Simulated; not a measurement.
**TiBr2 (P-3m1) as a reference phase**

Aim: the relaxed structure and energy per atom of TiBr2 (P-3m1), a reference for formation energies.

Calculated with an electronic-structure code; plane-wave PAW DFT, PBEsol; relaxation of a reference phase for chemical potentials; PAW set soft_1.

### Step 1. The starting structure

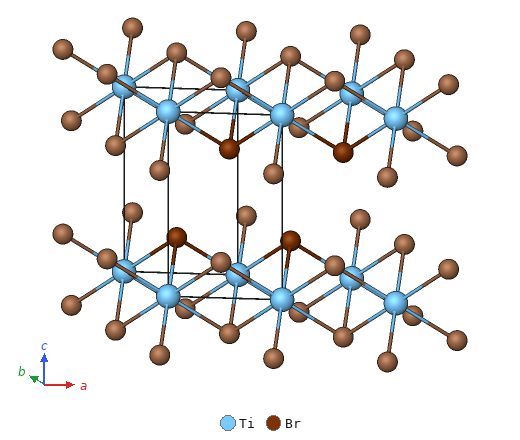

The cell as given, slightly off an axis (titanium blue, bromine brown). 2×1×1 cells are drawn. Some periodic images of atoms are drawn too.

### Step 2. Reference phase

Cell and atoms are relaxed together, until forces and stress fall under their thresholds.

Contents of pbesol/input.yaml:

```yaml
crystal:
  lattice:
    - [3.8813821, 0.0, 0.0]
    - [-1.9406911, 3.3613755, 0.0]
    - [0.0, 0.0, 6.4235306]
  atoms:
    - { symbol: Ti, position: [0.0, 0.0, 0.0], spin: 0.7 }
    - { symbol: Br, position: [0.33333333, 0.66666667, 0.23488025] }
    - { symbol: Br, position: [0.66666667, 0.33333333, 0.76511975] }
magnetization:
  spin_polarized: true
basis:
  ecutwfc: 420
  xc_grid: 2
hamiltonian:
  xc: pbesol
  pseudopotentials: { kind: paw, paw: { folder: soft_1 }, xc_functional: pbe }
kpoints:
  mp_grid: { grid: [11, 11, 6] }
scf:
  occupations: { method: fermi_dirac, width: 0.05 }
  max_iter: 150
output:
  forces: true
  stress: true
relax:
  f_tol: 0.01
  max_steps: 60
  cell: {}
checkpoint:
  write: "../pbesol.run"
  compress: false
  write_wavefunctions: false
  write_every: 100000
```

Launch:

```sh
$ dft run input.yaml --threads 4 --pin off --max-ram 6594MiB --backend cpu --events-out ev --progress --plain --runs-dir out
```

Numbers of over 12 decimals in the logs are rounded to 6 here.

What it wrote:

```text
[... repeated set-up lines and file paths are left out, and long positions are rounded to six places ...]
Engine: dft, x86_64-unknown-linux-gnu
Pseudopotentials: kind: paw
Pseudopotential: Ti, paw, valence charge 12, recommended cutoff 420 eV (normal), soft_1/Ti.paw
Pseudopotential: Br, paw, valence charge 7, recommended cutoff 420 eV (normal), soft_1/Br.paw
Functional definition: PBEsol
  exchange = pbesol_x
  correlation = pbesol_c
Crystal: 3 atoms, lattice volume = 83.806 Å³
Basis set: ecut = 420 eV, 1677 PW (Γ), exchange–correlation on 54×54×90 points (8 copies of the dense FFT grid, shifted against one another)
Bands: 18, of which v1, the nominal top of the filled ones, is band 13 counted from 1 (12 counted from 0)
Symmetry: 12 space group operations
Space group: P-3m1 (ITA 164), of the structure as read, at distance tolerance 4.4e-5 Å
Magnetic group: BNS 164.85 (UNI 1315), of the structure as read, at distance tolerance 4.4e-5 Å
k-points: 84 of 726
Non-local potential: Ti, projectors of the file, l = 0: 3, l = 1: 2, l = 2: 3, l = 3: 1
Non-local potential: Br, projectors of the file, l = 0: 2, l = 1: 2, l = 2: 2
PAW form: soft (Blöchl's): semilocal exchange-correlation on the pseudo side does not see the compensation charge
PAW frozen core: Ti, regenerated for the run's functional, and the local potential with it (the file was generated under x = pbe(κ = 0.804, μ = 0.219515), c = pbe(β = 0.066725))
PAW frozen core: Br, regenerated for the run's functional, and the local potential with it (the file was generated under x = pbe(κ = 0.804, μ = 0.219515), c = pbe(β = 0.066725))
PAW one-centre angular grid: Ti, 590 points (default); XC on 64 Gauss nodes
PAW one-centre angular grid: Br, 110 points (default); XC on 64 Gauss nodes
Initial density: superposition of atomic densities (chi_scale 0.1, normalization cell, long waves kept (reshape's long-wave potential 0.11 eV rms))
Starting moments: Σ|m| = 0.7 μB on 1 of 3 sites
Initial wavefunctions: pseudopotential atomic-orbital guess
Functional: x = pbesol(κ = 0.804, μ = 0.123457), c = pbesol(β = 0.046)
SCF iter   1: F=—  HF=-7950.983894 eV  |F-HF|=—  |Δ(HF+E_count)|=         —  Δρ=4.98e-2 (↑4.98e-2 ↓3.38e-2)  dr2=1.42e1  dr2_m=9.20e-2  M=0.951 μB ∫|m|=0.958 μB  β_m=0.30  ethr=3.10e-3  ⟨swp⟩=6.3  Hψ=14264  notcnv=0
Mixer restart at iter 1: flushing history
preconditioner: auto → Kerker (q_TF=auto, 2.245 Å⁻¹)  [metal: Δε(μ)=0.001 eV  Ē_g=7.562 eV  σ=0.050 eV  W_gap=0.01  n_scr=22 (ndim 8)  ℏωp=17.2 eV  f_vac=0.034  D(μ)=7.29/eV (n_scr^D=98)]
spin=Collinear: Kerker preconditioning applied to the charge; magnetization (m = ρ↑ − ρ↓) channel mixes plain (no charge-response kernel on spin).
SCF iter   2: F=—  HF=-7950.690311 eV  |F-HF|=—  |Δ(HF+E_count)|=   2.94e-1  Δρ=2.84e-2 (↑2.84e-2 ↓1.72e-2)  dr2=5.82e0  dr2_m=5.05e-2  M=1.025 μB ∫|m|=1.033 μB  β_m=0.48  ethr=3.10e-3  ⟨swp⟩=3.0  Hψ=7544  notcnv=0
SCF iter   3: F=—  HF=-7949.951317 eV  |F-HF|=—  |Δ(HF+E_count)|=   7.39e-1  Δρ=1.01e-2 (↑1.01e-2 ↓8.74e-3)  dr2=9.01e-1  dr2_m=2.37e-2  M=1.273 μB ∫|m|=1.284 μB  β_m=0.71  ethr=3.10e-3  ⟨swp⟩=3.7  Hψ=7480  notcnv=0
SCF iter   4: F=—  HF=-7949.833422 eV  |F-HF|=—  |Δ(HF+E_count)|=   1.18e-1  Δρ=7.73e-3 (↑6.20e-3 ↓7.73e-3)  dr2=9.70e-2  dr2_m=2.97e-2  M=1.694 μB ∫|m|=1.719 μB  β_m=0.86  ethr=3.10e-3  ⟨swp⟩=2.5  Hψ=5627  notcnv=0
SCF iter   5: F=—  HF=-7949.926017 eV  |F-HF|=—  |Δ(HF+E_count)|=         —  Δρ=5.11e-3 (↑5.11e-3 ↓1.37e-3)  dr2=3.84e-2  dr2_m=4.06e-3  M=2.000 μB ∫|m|=2.084 μB  β_m=0.86  ethr=3.73e-4  ⟨swp⟩=2.3  Hψ=5804  notcnv=0
Mixer restart at iter 5: flushing history
SCF iter   6: F=—  HF=-7949.936448 eV  |F-HF|=—  |Δ(HF+E_count)|=   1.04e-2  Δρ=2.03e-3 (↑2.03e-3 ↓7.66e-4)  dr2=4.79e-3  dr2_m=5.66e-4  M=2.000 μB ∫|m|=2.086 μB  β_m=0.78  ethr=1.48e-4  ⟨swp⟩=2.8  Hψ=6907  notcnv=0
SCF iter   7: F=—  HF=-7949.936696 eV  |F-HF|=—  |Δ(HF+E_count)|=   2.48e-4  Δρ=7.84e-4 (↑7.84e-4 ↓3.46e-4)  dr2=2.15e-3  dr2_m=9.01e-5  M=2.000 μB ∫|m|=2.090 μB  β_m=0.89  ethr=1.84e-5  ⟨swp⟩=2.0  Hψ=5952  notcnv=0
SCF iter   8: F=—  HF=-7949.937737 eV  |F-HF|=—  |Δ(HF+E_count)|=   1.04e-3  Δρ=2.74e-4 (↑2.74e-4 ↓1.86e-4)  dr2=4.52e-4  dr2_m=4.60e-6  M=2.000 μB ∫|m|=2.092 μB  β_m=0.95  ethr=8.29e-6  ⟨swp⟩=2.2  Hψ=4638  notcnv=0
SCF iter   9: F=—  HF=-7949.938003 eV  |F-HF|=—  |Δ(HF+E_count)|=   2.67e-4  Δρ=1.59e-4 (↑1.59e-4 ↓6.96e-5)  dr2=1.04e-4  dr2_m=3.61e-6  M=2.000 μB ∫|m|=2.093 μB  β_m=0.97  ethr=1.74e-6  ⟨swp⟩=2.2  Hψ=4694  notcnv=0
SCF iter  10: F=—  HF=-7949.938042 eV  |F-HF|=—  |Δ(HF+E_count)|=   3.87e-5  Δρ=4.82e-5 (↑4.82e-5 ↓2.36e-5)  dr2=1.03e-5  dr2_m=3.62e-7  M=2.000 μB ∫|m|=2.092 μB  β_m=0.99  ethr=4.00e-7  ⟨swp⟩=2.0  Hψ=4199  notcnv=0
SCF iter  11: F=—  HF=-7949.938051 eV  |F-HF|=—  |Δ(HF+E_count)|=   8.45e-6  Δρ=1.33e-5 (↑1.33e-5 ↓8.75e-6)  dr2=3.65e-7  dr2_m=1.94e-8  M=2.000 μB ∫|m|=2.092 μB  β_m=0.99  ethr=3.96e-8  ⟨swp⟩=2.0  Hψ=4191  notcnv=0
SCF iter  12: F=—  HF=-7949.938051 eV  |F-HF|=—  |Δ(HF+E_count)|=   7.65e-8  Δρ=5.69e-6 (↑5.69e-6 ↓2.88e-6)  dr2=7.14e-8  dr2_m=2.50e-9  M=2.000 μB ∫|m|=2.092 μB  β_m=1.00  ethr=1.40e-9  ⟨swp⟩=2.1  Hψ=5096  notcnv=0
SCF iter  13: F=-7949.938051 eV  HF=-7949.938051 eV  |F-HF|=2.16e-9  |Δ(HF+E_count)|=   2.95e-9  Δρ=1.27e-6 (↑1.27e-6 ↓6.82e-7)  dr2=4.63e-9  dr2_m=1.38e-10  M=2.000 μB ∫|m|=2.092 μB  ethr=2.75e-10  ⟨swp⟩=1.6  Hψ=9587  notcnv=0
SCF 1 converged in 13 iterations: F = -7949.938051 eV  dr2 = 4.63e-9
  greatest PAW one-centre occupation: 0.999 electrons in one spin orbital (limit 2), on the Ti atom at site 0 (counted from 0), in its partial waves of l = 0
relax step   1: F+E_penalty+E_count = -7949.93805059 eV  Δ(F+E_penalty+E_count) = +0.000e0 eV  max|allowed force component| = 2.187e-1 eV/Å  Δτ_max = 0.0000 Å  P = -3.090 GPa  Ω = 83.806 Å³  (13 SCF iters, dr2 threshold 1.00e-7 eV, accepted)
[... the SCF cycles and remarks between the steps are left out from here to the last step ...]
relax step   2: F+E_penalty+E_count = -7950.05496847 eV  Δ(F+E_penalty+E_count) = -1.169e-1 eV  max|allowed force component| = 1.189e-1 eV/Å  Δτ_max = 0.0354 Å  P = -0.377 GPa  Ω = 75.955 Å³  energy of the carried Pulay correction = +6.639e-4 eV  (10 SCF iters, dr2 threshold 3.00e-7 eV, accepted)
relax step   3: F+E_penalty+E_count = -7950.10784591 eV  Δ(F+E_penalty+E_count) = -5.288e-2 eV  max|allowed force component| = 5.726e-1 eV/Å  Δτ_max = 0.1434 Å  P = -3.353 GPa  Ω = 69.141 Å³  energy of the carried Pulay correction = +1.296e-3 eV  (15 SCF iters, dr2 threshold 3.00e-7 eV, accepted)
relax step   4: F+E_penalty+E_count = -7950.11258146 eV  Δ(F+E_penalty+E_count) = -4.736e-3 eV  max|allowed force component| = 2.387e-1 eV/Å  Δτ_max = 0.0030 Å  P = +2.274 GPa  Ω = 63.258 Å³  energy of the carried Pulay correction = +1.888e-3 eV  (10 SCF iters, dr2 threshold 3.00e-7 eV, accepted)
relax step   5: F+E_penalty+E_count = -7950.09244766 eV  Δ(F+E_penalty+E_count) = +2.013e-2 eV  max|allowed force component| = 8.137e-1 eV/Å  Δτ_max = 0.1950 Å  P = +3.283 GPa  Ω = 70.131 Å³  energy of the carried Pulay correction = +1.200e-3 eV  (12 SCF iters, dr2 threshold 3.00e-7 eV, rejected (line search))
relax step   6: F+E_penalty+E_count = -7950.17111273 eV  Δ(F+E_penalty+E_count) = -5.853e-2 eV  max|allowed force component| = 6.790e-2 eV/Å  Δτ_max = 0.0557 Å  P = +0.400 GPa  Ω = 66.955 Å³  energy of the carried Pulay correction = +1.510e-3 eV  (15 SCF iters, accepted)
relax step   7: F+E_penalty+E_count = -7950.17657536 eV  Δ(F+E_penalty+E_count) = -5.463e-3 eV  max|allowed force component| = 4.420e-2 eV/Å  Δτ_max = 0.0374 Å  P = -0.078 GPa  Ω = 68.902 Å³  energy of the carried Pulay correction = +1.319e-3 eV  (12 SCF iters, dr2 threshold 3.00e-7 eV, accepted)
relax step   8: F+E_penalty+E_count = -7950.17734014 eV  Δ(F+E_penalty+E_count) = -7.648e-4 eV  max|allowed force component| = 1.496e-2 eV/Å  Δτ_max = 0.0142 Å  P = +0.031 GPa  Ω = 69.366 Å³  energy of the carried Pulay correction = +1.274e-3 eV  (11 SCF iters, dr2 threshold 1.22e-7 eV, accepted)
relax step   9: F+E_penalty+E_count = -7950.17758686 eV  Δ(F+E_penalty+E_count) = -2.467e-4 eV  max|allowed force component| = 2.836e-4 eV/Å  Δτ_max = 0.0127 Å  P = +0.015 GPa  Ω = 69.918 Å³  energy of the carried Pulay correction = +1.221e-3 eV  (9 SCF iters, dr2 threshold 1.40e-8 eV, accepted)
relax step  10: F+E_penalty+E_count = -7950.17759735 eV  Δ(F+E_penalty+E_count) = -1.049e-5 eV  max|allowed force component| = 1.443e-3 eV/Å  Δτ_max = 0.0043 Å  P = +0.004 GPa  Ω = 70.114 Å³  energy of the carried Pulay correction = +1.202e-3 eV  (13 SCF iters, accepted)
Basis set: ecut = 420 eV, 1355 PW (Γ), exchange–correlation on 48×48×96 points (8 copies of the dense FFT grid, shifted against one another)
Initial wavefunctions: pseudopotential atomic-orbital guess (no wavefunctions were taken with the density)
iter 1 solved again at ethr=4.48e-7 eV; its pass at ethr=3.10e-3 eV (dr2=1.16e-4 eV) is discarded
SCF iter   1: F=—  HF=-7950.176449 eV  |F-HF|=—  |Δ(HF+E_count)|=         —  Δρ=8.57e-5 (↑8.57e-5 ↓8.35e-5)  dr2=9.80e-6  dr2_m=7.60e-9  M=0.082 μB ∫|m|=0.084 μB  β_m=0.65  ethr=4.48e-7  ⟨swp⟩=3.1  Hψ=22467  notcnv=0
SCF iter   2: F=—  HF=-7950.176462 eV  |F-HF|=—  |Δ(HF+E_count)|=   1.32e-5  Δρ=3.01e-5 (↑3.01e-5 ↓3.01e-5)  dr2=6.18e-7  dr2_m=1.20e-9  M=0.082 μB ∫|m|=0.084 μB  β_m=0.55  ethr=3.77e-8  ⟨swp⟩=2.3  Hψ=3712  notcnv=0
SCF iter   3: F=—  HF=-7950.176468 eV  |F-HF|=—  |Δ(HF+E_count)|=   5.90e-6  Δρ=1.20e-5 (↑1.14e-5 ↓1.20e-5)  dr2=2.47e-7  dr2_m=4.32e-10  M=0.082 μB ∫|m|=0.084 μB  β_m=0.77  ethr=2.38e-9  ⟨swp⟩=2.3  Hψ=5145  notcnv=0
SCF iter   4: F=—  HF=-7950.176470 eV  |F-HF|=—  |Δ(HF+E_count)|=   2.37e-6  Δρ=8.24e-6 (↑8.03e-6 ↓8.24e-6)  dr2=4.21e-7  dr2_m=2.41e-11  M=0.082 μB ∫|m|=0.084 μB  β_m=0.89  ethr=9.48e-10  ⟨swp⟩=2.1  Hψ=4372  notcnv=0
SCF iter   5: F=—  HF=-7950.176471 eV  |F-HF|=—  |Δ(HF+E_count)|=   7.44e-7  Δρ=3.35e-6 (↑3.35e-6 ↓3.33e-6)  dr2=4.06e-8  dr2_m=1.03e-12  M=0.082 μB ∫|m|=0.084 μB  β_m=0.90  ethr=9.48e-10  ⟨swp⟩=2.0  Hψ=5337  notcnv=0
SCF iter   6: F=—  HF=-7950.176471 eV  |F-HF|=—  |Δ(HF+E_count)|=   4.14e-9  Δρ=1.36e-6 (↑1.36e-6 ↓1.26e-6)  dr2=2.54e-8  dr2_m=3.48e-12  M=0.082 μB ∫|m|=0.084 μB  β_m=0.95  ethr=1.56e-10  ⟨swp⟩=2.0  Hψ=5337  notcnv=0
SCF iter   7: F=—  HF=-7950.176471 eV  |F-HF|=—  |Δ(HF+E_count)|=   1.35e-9  Δρ=5.55e-7 (↑5.55e-7 ↓4.75e-7)  dr2=3.05e-9  dr2_m=1.76e-12  M=0.082 μB ∫|m|=0.084 μB  β_m=0.98  ethr=9.77e-11  ⟨swp⟩=2.3  Hψ=3784  notcnv=0
SCF iter   8: F=—  HF=-7950.176471 eV  |F-HF|=—  |Δ(HF+E_count)|=  8.91e-10  Δρ=7.85e-8 (↑7.85e-8 ↓6.03e-8)  dr2=3.77e-11  dr2_m=5.97e-13  M=0.082 μB ∫|m|=0.084 μB  β_m=0.99  ethr=1.17e-11  ⟨swp⟩=2.0  Hψ=4184  notcnv=0
SCF iter   9: F=—  HF=-7950.176472 eV  |F-HF|=—  |Δ(HF+E_count)|=   7.06e-7  Δρ=6.89e-8 (↑6.89e-8 ↓4.03e-8)  dr2=3.76e-12  dr2_m=1.15e-12  M=0.082 μB ∫|m|=0.084 μB  β_m=0.99  ethr=1.00e-12  ⟨swp⟩=2.0  Hψ=4842  notcnv=0
SCF iter  10: F=-7950.176472 eV  HF=-7950.176472 eV  |F-HF|=9.09e-13  |Δ(HF+E_count)|=  2.00e-11  Δρ=2.60e-8 (↑1.21e-8 ↓2.60e-8)  dr2=1.95e-12  dr2_m=1.06e-13  M=0.082 μB ∫|m|=0.084 μB  ethr=1.00e-12  ⟨swp⟩=4.0  Hψ=12471  notcnv=0
SCF 11 converged in 10 iterations: F = -7950.176472 eV  dr2 = 1.95e-12
relax step  11: F+E_penalty+E_count = -7950.17647172 eV  Δ(F+E_penalty+E_count) = +1.126e-3 eV  max|allowed force component| = 2.092e-3 eV/Å  Δτ_max = 0.0000 Å  P = +0.013 GPa  Ω = 70.114 Å³  stress off target by 4.54e-2 GPa  SCF on the basis re-selected at this cell (its energy is not comparable with the rows above)  (10 SCF iters)
basis re-selected at this cell: Δ(F+E_penalty+E_count) = +1.126e-3 eV, ΔP = +0.009 GPa vs the last step (what re-selecting the basis moved, of the pressure what is left beyond the Pulay correction that the steps carried, after the strain that the cell walked [...]
SCF converged after 10 iterations
Magnetization: 0.0818 μB (13.0409 up, 12.9591 down)
Absolute magnetization: 0.0844 μB (∫|ρ↑−ρ↓|, with the PAW one-centre terms)
Spin contamination: 0.0005 ħ² per cell (⟨S²⟩ above its minimum at these occupations)
Per-site moments (μB) at R_I (Å): [(0.060646, 1.069684), (0.00102069, 1.069684), (0.00102069, 1.069684)]
Free energy (F): -7950.176472 eV
Harris-Foulkes:  -7950.176472 eV  (|F-HF|=9.09e-13)
Internal energy: -7950.157403 eV  (E = F + TS)
E sigma→0 (E₀):  -7950.166937 eV
Entropy (-TS):   -0.019069 eV (-6.356 meV/atom)
Fermi energy:    8.495512 eV
--- Per-component energies (eV) ---
  E_band       = -228.401546
  E_kinetic    = 545.990831
  E_local      = -2037.228070  (includes V_loc(G=0)·N_el)
  E_nonlocal   = 168.023258
  E_hartree    = 821.487574
  E_xc         = -505.614444
  E_vxc        = -363.921781  (∫ρ·V_xc dr)
  E_paw        = -5555.635730  (= ΣΔE_a)
  E_vpaw       = -184.240913  (= ΣTr[D̂ρ^β])
  E_aug_tail   = -0.000085  (compensation charges beyond the density's cutoff)
  E_ewald      = -1387.504662
  E_core_change = 0.323926  (= ΣΔE_core)
  E_smearing   = -0.019069  (= −TS)
  E_closure    = -0.000000  (closes the sum)
  Σ components = -7950.176472   (vs F -7950.176472, Δ=0.00e0)
--- Forces (eV/Å), atoms counted from 1 ---
  atom   1  Ti     0.00000000     0.00000000     0.00000000
  atom   2  Br    -0.00000000     0.00000000     0.00209225
  atom   3  Br     0.00000000    -0.00000000    -0.00209225
  max |Σ_I F_I| component: 0.00e0 eV/Å
--- Stress (GPa, compression-positive) ---
       -0.003066      -0.000000       0.000000
       -0.000000      -0.003066      -0.000000
        0.000000      -0.000000       0.045374
  P = ⅓ Tr σ = 0.0131 GPa (0.131 kbar)
--- Relaxed structure (10 steps of the walk, 9 accepted, 1 SCFs on fresh bases) ---
  F+E_penalty+E_count = -7950.17647172 eV   max|allowed force component| = 2.092e-3 eV/Å   (the final SCF, on the basis selected at the relaxed cell)
  cell:  # Å, volume = 70.1136 Å³
    - [3.420688, 2.5441133492295333e-8, 0]
    - [-1.710344, 2.962403, 0]
    - [0, 0, 6.919018]
  atoms:
    - { symbol: Ti, position: [0, 0, 0] }
    - { symbol: Br, position: [0.333333, 0.666667, 0.242886] }
    - { symbol: Br, position: [0.666667, 0.333333, 0.757114] }
```

Elapsed: 26 s, on 4 threads of Intel Xeon 6975P-C (Granite Rapids), shared host; peak memory 0.59 GiB.

Step by step:

```tsv
step	energy less that of the first step (eV)	largest force component (eV/Å)	pressure (GPa)	volume (Å³)
1	0.0000	0.2187	-3.09	83.81
2	-0.1169	0.1189	-0.38	75.95
3	-0.1698	0.5726	-3.35	69.14
4	-0.1745	0.2387	2.27	63.26
5	-0.1544	0.8137	3.28	70.13
6	-0.2331	0.0679	0.40	66.95
7	-0.2385	0.0442	-0.08	68.90
8	-0.2393	0.0150	0.03	69.37
9	-0.2395	0.0003	0.02	69.92
10	-0.2395	0.0014	0.00	70.11
11*	-0.2384	0.0021	0.01	70.11
```

Relaxation steps marked * repeat the geometry before them on a plane-wave basis chosen anew for their cell, so energy and pressure can jump there. Relaxation step 5 was tried and not accepted.

Forces are held to the 12 operations that the run works with; a distortion that breaks them can't arise in this run.

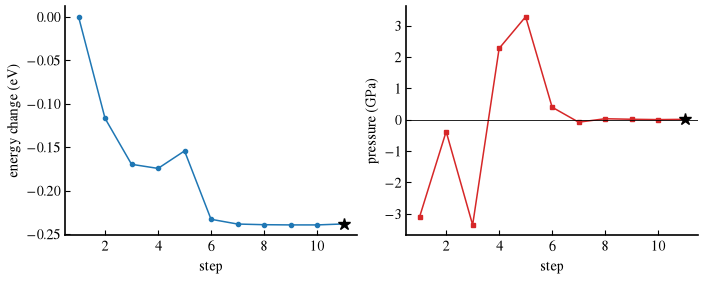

Energy and pressure along the relaxation. Stars mark steps on a basis chosen anew.

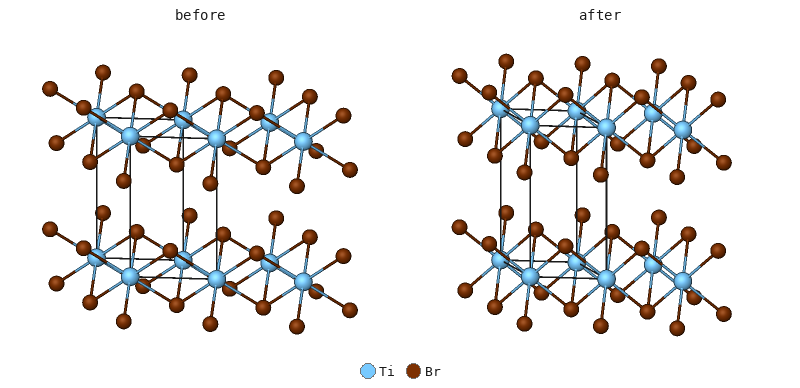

The structure before and after the relaxation, drawn at the same scale.

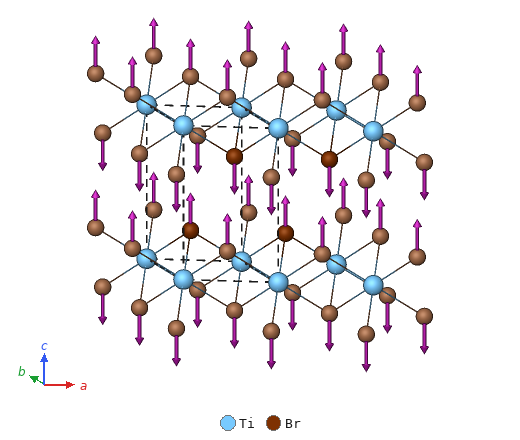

Displacements in the relaxation, exaggerated, measured against the changing cell; the longest in the cell stands for 0.06 Å. 2×1×1 cells are drawn. Some periodic images of atoms are drawn too.

```tsv
conventional cell, symmetrised	before	after	change
a (Å)	3.881	3.421	-11.9 %
b (Å)	3.881	3.421	-11.9 %
c (Å)	6.424	6.919	+7.7 %
volume (Å³/atom)	27.94	23.37	-16.3 %
```

The atoms that moved most (Å, as changes of fractional coordinates times the final cell):

```tsv
atom	dx	dy	dz	length
Br3	0.000	0.000	-0.055	0.055
Br2	0.000	0.000	0.055	0.055
```

The relaxed structure:

```xyz
3
Lattice="3.4207 0.0000 0.0000 -1.7103 2.9624 0.0000 0.0000 0.0000 6.9190" Properties=species:S:1:pos:R:3 pbc="T T T"
Ti    0.0000    0.0000    0.0000
Br    0.0000    1.9749    1.6805
Br    1.7103    0.9875    5.2385
```

Numbers from this step:

```yaml
total_moment: 0.08184 μB
integral_of_the_absolute_spin_density: 0.08437 μB
site_moments: 0.06065, 0.001021, 0.001021 μB
spin_contamination: 4.58e-4
energy_per_atom_on_the_program_s_zero: -2650.0556 eV
```

The relaxation ends with a largest force component of 0.0021 eV/Å and a pressure of 0.01 GPa.

### Step 3. Summary of results

| Quantity | Value |
| --- | --- |
| formation energy from Ti (hcp) and Br (solid Br2 (Cmce)) | -1.099 eV/atom |
| volume per atom, start and end | 27.94 and 23.37 Å³ |
| cell vectors at the end, lengths | 3.421, 3.421, 6.919 Å |
| total moment per atom | 0.03 μB |

In words: The cell shrank by 16.3 % in volume. From the first step to the last the energy fell by 0.238 eV, across changes of basis, and the largest move was 0.06 Å (Br3 and 1 other atom alike). The energy per atom is on the program's own zero and has a meaning only in differences between runs alike. One magnetic start was tried, so a lower magnetic order may exist. More than half of the starting moments were lost and the cell shrank by over 8 % with them; a state of higher spin may be the true one.

[Logs are printed without paths, hosts, clocks, repeated set-up lines and the standing remarks that a program may print on its own settings, such as how far it seeks lower states.]

[Elemental Th, Pa, Ac and Ra were run at their measured lattice, without relaxation.]

[Hosts, paths, dates, database ids (printed as entryN), source tags and the programs' standing remarks are cut or masked in the printed files.]
